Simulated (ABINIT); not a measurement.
# LiCl: electron bands

LiCl, cubic, space group Fm3̄m (No. 225), a = 5.130 Å. The plot shows bands taken from an LDA calculation by ABINIT (a plane-wave cutoff of 898 eV). Dots are the computed points. Zero is the top of the valence band.

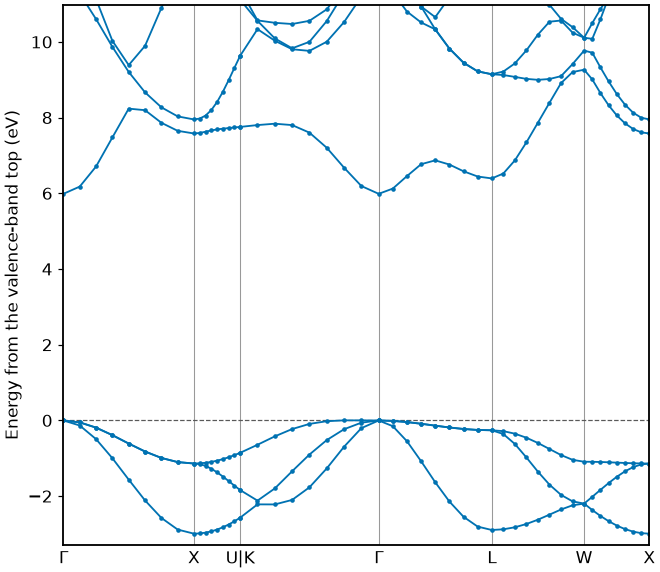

**Where on the path is the highest filled state?** Between Γ and K (about 25 % of the way from Γ).

**Where does the lowest empty state lie?** At Γ.

**Is the gap on this path direct, and how large is it?** It is indirect, but only by 3 meV: 5.99 eV.

LDA as a rule gives too small a gap, so the measured one is probably larger.

Measured cost of this study's runs, whether or not they are used above (ABINIT, LDA, LiCl, 2 atoms, cutoff 33 Ha), all on 1 thread of Arm Neoverse V1, shared host:

| run | k-mesh | wall time |
| --- | --- | --- |
| SCF | 8×8×8 | 15 s |
| bands | – | 15 s |

Each time is that of one step. Some steps read the files of earlier runs, which need not all be listed here.
